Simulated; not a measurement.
# NiS₂: which moments are parallel?

NiS₂, orthorhombic, space group Pnnm (No. 58). Collinear spins, PBEsol+U. Red arrows stand for moments up, blue ones for moments down; the arrows' direction in space is only a way to draw them. Other atoms are drawn small. Thin lines mark a cell that repeats in the calculation.

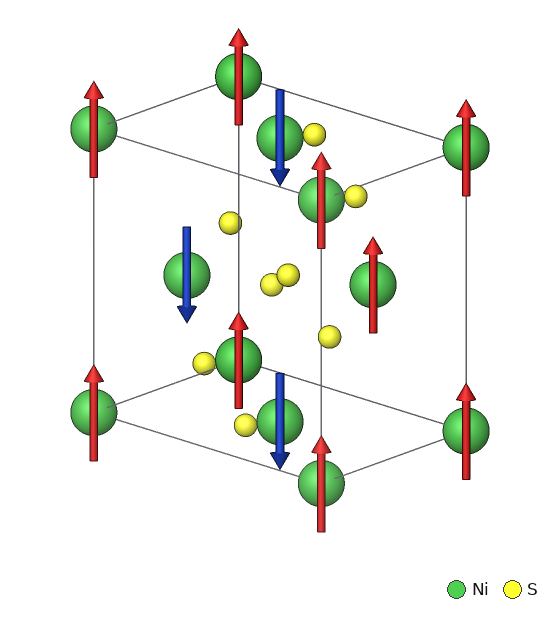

The Ni atoms carry 1.36 μB each, as the program attributes them to the atoms. Counted once each, as many moments point up as down, so the order is antiferromagnetic; the picture shows some atoms more than once. Seen from any one Ni atom, both Ni at 3.56 Å are antiparallel; of the 8 Ni at 4.08 Å, 4 are parallel and 4 antiparallel; both Ni at 4.61 Å are antiparallel. One run doesn't tell whether another order has a lower energy.

Run time: 96 s on 4 threads of Arm Neoverse V1, shared host (SCF, PBEsol+U, spin-polarised, NiS2, 12 atoms, k-mesh 6×12×6, cutoff 420 eV).
